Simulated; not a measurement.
# CH5 (doublet): one geometry, many settings at distance H1–H2 along a hydrogen transfer = 0.844 Å

Aim: run CH5 (doublet) at one geometry under a spread of methods and options, and see what each costs and gives.

Computed with an electronic-structure code, Gaussian basis. Level: the settings change from run to run.

7 further runs of the same task are left out: 6 that didn't finish, 1 set aside as unsound or not needed.

### Step 1. The system

The geometry derives from fragments relaxed apart (PBE0/def2-TZVP) and kept rigid, so it is no stationary point. A hydrogen atom is moved between rigid fragments.

6 atoms, charge 0, spin multiplicity 2.

Atoms are counted from 1 here; the program's logs count them from 0.

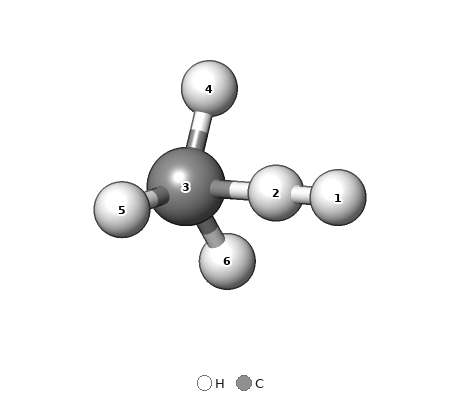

The structure; hydrogen white, carbon grey; atoms are numbered from 1 in the order of the file.

### Step 2. MP2 on ROHF/cc-pVDZ

in.yaml

```yaml
crystal:
  periodic: [false, false, false]
  atoms:
    - {symbol: H, position_ang: [-1.872511, 0.000000, 0.000000]}
    - {symbol: H, position_ang: [-1.028511, 0.000000, 0.000000]}
    - {symbol: C, position_ang: [0.194489, 0.000000, 0.000000]}
    - {symbol: H, position_ang: [0.194489, -1.080023, 0.000000]}
    - {symbol: H, position_ang: [0.194489, 0.540011, 0.935327]}
    - {symbol: H, position_ang: [0.194489, 0.540012, -0.935327]}
basis:
  gaussian: {orbitals: cc-pVDZ}
magnetization: {spin_polarized: false, initial_magnetization: 1}
correlation: {method: mp2, electrons: outside_noble_gas}
scf: {lower_state_search: full}
```

Launch:

```
$ dft run in.yaml --threads 1 --pin off --events-out ev --progress --plain --max-ram 2393MiB
```

Standard output:

```text
Functional definition: HF
  name "HF"
  cite "Fock, Z. Phys. 61, 126 (1930) doi:10.1007/BF01340294"
  parent pbe
  exchange = exact_x
  correlation = 0
343 factors; integrals over basis functions are off by at most 1.3e-3 eV
mean field evaluation 1: about -1104.5776 eV, gradient 1.6e1 eV
mean field evaluation 2: about -1104.5777 eV, gradient 1.6e1 eV
mean field evaluation 4: about -1105.3898 eV, gradient 2.0e0 eV
mean field evaluation 8: about -1105.4039 eV, gradient 1.7e-5 eV
mean field evaluation 16: about -1097.6782 eV, gradient 5.1e1 eV
mean field evaluation 32: about -1105.3972 eV, gradient 4.5e-1 eV
mean field -1105.40391934 eV, -40.6228447661 hartree, gradient 1.2e-6 eV, S^2 0.750000; 3 other end points of the search recorded, 0 dependent functions left out
1 core orbitals not correlated: weight in the atoms' cores, before any rotation towards them, 1.000 or more for the frozen orbitals, at most 0.000 for the correlated occupied ones
reference -1105.40391934 eV, -40.6228447661 hartree; 5, 4 occupied and 33, 34 virtual orbitals, 343 factors
second order -4.84489772 eV of doubles, -0.13706475 eV of singles
Total energy: -1110.38588181 eV, -40.8059285099 hartree
```

Run time: 0.24 s. Hardware: 1 thread of Arm Neoverse V1, shared host.

### Step 3. HF/cc-pVDZ

in.yaml, as its differences from that of step 2:

```diff
@@ -12,3 +12,3 @@
 magnetization: {spin_polarized: false, initial_magnetization: 1}
-correlation: {method: mp2, electrons: outside_noble_gas}
-scf: {lower_state_search: full}
+hamiltonian: {xc: hf}
+output: {orbitals: {seedname: orbitals}}
```

Launched as before.

Standard output:

```text
Functional definition: HF
  name "HF"
  cite "Fock, Z. Phys. 61, 126 (1930) doi:10.1007/BF01340294"
  parent pbe
  exchange = exact_x
  correlation = 0
343 factors; integrals over basis functions are off by at most 1.3e-3 eV
mean field evaluation 1: about -1104.5776 eV, gradient 1.6e1 eV
mean field evaluation 2: about -1104.5777 eV, gradient 1.6e1 eV
mean field evaluation 4: about -1105.3898 eV, gradient 2.0e0 eV
mean field evaluation 8: about -1105.4039 eV, gradient 1.7e-5 eV
mean field -1105.40391934 eV, -40.6228447661 hartree, gradient 2.1e-5 eV, S^2 0.750000; 0 other end points of the search recorded, 0 dependent functions left out
reference -1105.40391934 eV, -40.6228447661 hartree; 6, 5 occupied and 33, 34 virtual orbitals, 343 factors
Total energy: -1105.40391934 eV, -40.6228447661 hartree
```

It took 0.12 s on 1 thread of Arm Neoverse V1, shared host.

### Step 4. HF/def2-mTZVP

in.yaml, as its differences from that of step 3:

```diff
@@ -10,5 +10,6 @@
 basis:
-  gaussian: {orbitals: cc-pVDZ}
+  gaussian: {orbitals: def2-mTZVP}
 magnetization: {spin_polarized: false, initial_magnetization: 1}
 hamiltonian: {xc: hf}
+accuracy: high
 output: {orbitals: {seedname: orbitals}}
```

Launched as before.

Standard output:

```text
Functional definition: HF
  name "HF"
  cite "Fock, Z. Phys. 61, 126 (1930) doi:10.1007/BF01340294"
  parent pbe
  exchange = exact_x
  correlation = 0
691 factors; integrals over basis functions are off by at most 3.7e-9 eV
mean field evaluation 1: about -1104.4269 eV, gradient 1.9e1 eV
mean field evaluation 2: about -1104.4277 eV, gradient 1.9e1 eV
mean field evaluation 4: about -1105.5308 eV, gradient 2.0e0 eV
mean field evaluation 8: about -1105.5466 eV, gradient 3.4e-4 eV
mean field -1105.54661417 eV, -40.6280887043 hartree, gradient 1.8e-8 eV, S^2 0.750000; 0 other end points of the search recorded, 0 dependent functions left out
reference -1105.54661417 eV, -40.6280887043 hartree; 6, 5 occupied and 28, 29 virtual orbitals, 691 factors
Total energy: -1105.54661417 eV, -40.6280887043 hartree
```

It took 0.24 s on 1 thread of Arm Neoverse V1, shared host.

### Step 5. CCSDT(Q) on UHF/STO-3G

in.yaml, as its differences from that of step 4:

```diff
@@ -10,6 +10,7 @@
 basis:
-  gaussian: {orbitals: def2-mTZVP}
-magnetization: {spin_polarized: false, initial_magnetization: 1}
-hamiltonian: {xc: hf}
+  gaussian: {orbitals: STO-3G}
+magnetization: {spin_polarized: true, initial_magnetization: 1}
+correlation: {method: ccsdt_q, electrons: outside_noble_gas}
 accuracy: high
-output: {orbitals: {seedname: orbitals}}
+scf: {omitted_lower_state_checks: [cluster_reference]}
+output: {forces: true}
```

The command is unchanged.

Standard output:

```text
Functional definition: HF
  name "HF"
  cite "Fock, Z. Phys. 61, 126 (1930) doi:10.1007/BF01340294"
  parent pbe
  exchange = exact_x
  correlation = 0
these checks for a lower state are left out or cut short: cluster_reference
143 factors; integrals over basis functions are off by at most 3.5e-8 eV
mean field evaluation 1: about -1091.1507 eV, gradient 7.0e0 eV
mean field evaluation 2: about -1091.2069 eV, gradient 7.0e0 eV
mean field evaluation 4: about -1091.7301 eV, gradient 9.6e-1 eV
mean field evaluation 8: about -1091.7433 eV, gradient 1.7e-2 eV
mean field -1091.74333294 eV, -40.1208274754 hartree, gradient 2.1e-8 eV, S^2 0.787135; 0 other end points of the search recorded, 0 dependent functions left out
1 core orbitals not correlated: weight in the atoms' cores, before any rotation towards them, 1.000 or more for the frozen orbitals, at most 0.000 for the correlated occupied ones
reference -1091.74333294 eV, -40.1208274754 hartree; 5, 4 occupied and 4, 5 virtual orbitals, 143 factors
second order -1.55980523 eV of doubles, -0.00000000 eV of singles
cycle   1  -1.99957082 eV  change   -4.4e-1 eV  update   5.1e-2
cycle   2  -2.27947070 eV  change   -2.8e-1 eV  update   2.4e-2
cycle   3  -2.30419680 eV  change   -2.5e-2 eV  update   6.8e-3
cycle   4  -2.30697403 eV  change   -2.8e-3 eV  update   1.7e-3
cycle   5  -2.30645265 eV  change    5.2e-4 eV  update   4.8e-4
cycle   6  -2.30662781 eV  change   -1.8e-4 eV  update   1.5e-4
cycle   7  -2.30670363 eV  change   -7.6e-5 eV  update   4.5e-5
cycle   8  -2.30668476 eV  change    1.9e-5 eV  update   1.5e-5
cycle   9  -2.30669103 eV  change   -6.3e-6 eV  update   5.6e-6
cycle  10  -2.30668928 eV  change    1.7e-6 eV  update   1.9e-6
cycle  11  -2.30668956 eV  change   -2.8e-7 eV  update   4.7e-7
cycle  12  -2.30668927 eV  change    2.9e-7 eV  update   1.4e-7
cycle  13  -2.30668942 eV  change   -1.6e-7 eV  update   4.7e-8
cycle  14  -2.30668950 eV  change   -7.3e-8 eV  update   2.0e-8
cycle  15  -2.30668948 eV  change    2.1e-8 eV  update   1.2e-8
cycle  16  -2.30668952 eV  change   -4.6e-8 eV  update   2.7e-8
cycle  17  -2.30668955 eV  change   -3.1e-8 eV  update   1.1e-8
cycle  18  -2.30668956 eV  change   -4.7e-9 eV  update   2.8e-9
cycle  19  -2.30668956 eV  change   6.2e-10 eV  update  9.6e-10
cycle  20  -2.30668956 eV  change   5.7e-10 eV  update  3.3e-10
perturbative correction -0.00138271 eV, -0.0000508137 hartree
the calculation of the forces begins
mean field evaluation 16: about -1091.6913 eV, gradient 9.8e-2 eV
Total energy: -1094.05140521 eV, -40.2056475667 hartree
Atom 0 at    -1.872511     0.000000     0.000000 Å, force    -1.658231     0.000000     0.000000 eV/Å
Atom 1 at    -1.028511     0.000000     0.000000 Å, force    -3.057534    -0.000000    -0.000000 eV/Å
Atom 2 at     0.194489     0.000000     0.000000 Å, force     0.853081    -0.000012     0.000000 eV/Å
Atom 3 at     0.194489    -1.080023     0.000000 Å, force     1.287561    -0.919143     0.000000 eV/Å
Atom 4 at     0.194489     0.540011     0.935327 Å, force     1.287561     0.459578     0.796015 eV/Å
Atom 5 at     0.194489     0.540012    -0.935327 Å, force     1.287561     0.459578    -0.796015 eV/Å
Dipole moment:     0.030660    -0.000000     0.000000 e Å
Checks for a lower state left out: cluster_reference
```

Run time: 4.1 s. Hardware: 1 thread of Arm Neoverse V1, shared host.

From the report: ⟨S²⟩ of the determinant 0.787 (pure doublet: 0.75); correlation -2.3081 eV; T1 0.009; largest double amplitude 0.08.

### Step 6. The runs in one table

Where basis and cores are those of an earlier UCCSDT(Q)/cc-pVDZ run (-1111.2465 eV), and the state is the same kind, the miss against it is given.

| level | correlated | functions | energy (eV) | from UCCSDT(Q) (meV) | time |
| --- | --- | --- | --- | --- | --- |
| MP2 on ROHF/cc-pVDZ | outside noble gas | 39 | -1110.3859 | 860.6 | 0.24 s |
| HF/cc-pVDZ |  | 39 | -1105.4039 | 5842.6 | 0.12 s |
| HF/def2-mTZVP |  | 34 | -1105.5466 |  | 0.24 s |
| CCSDT(Q) on UHF/STO-3G | outside noble gas | 10 | -1094.0514 |  | 4.1 s |

### Step 7. Results

| quantity | value |
| --- | --- |
| runs | 4 |
| quickest | HF/cc-pVDZ, 0.12 s |
| slowest | CCSDT(Q) on UHF/STO-3G, 4.1 s |

What this shows: Total energies in different bases, with other cores or another treatment of relativity can't be set against each other. CCSDT(Q) on UHF/STO-3G took 34 times as long as HF/cc-pVDZ; the jobs differ in more than the method. Hartree-Fock, CASSCF and CASCI lack dynamic correlation by design.
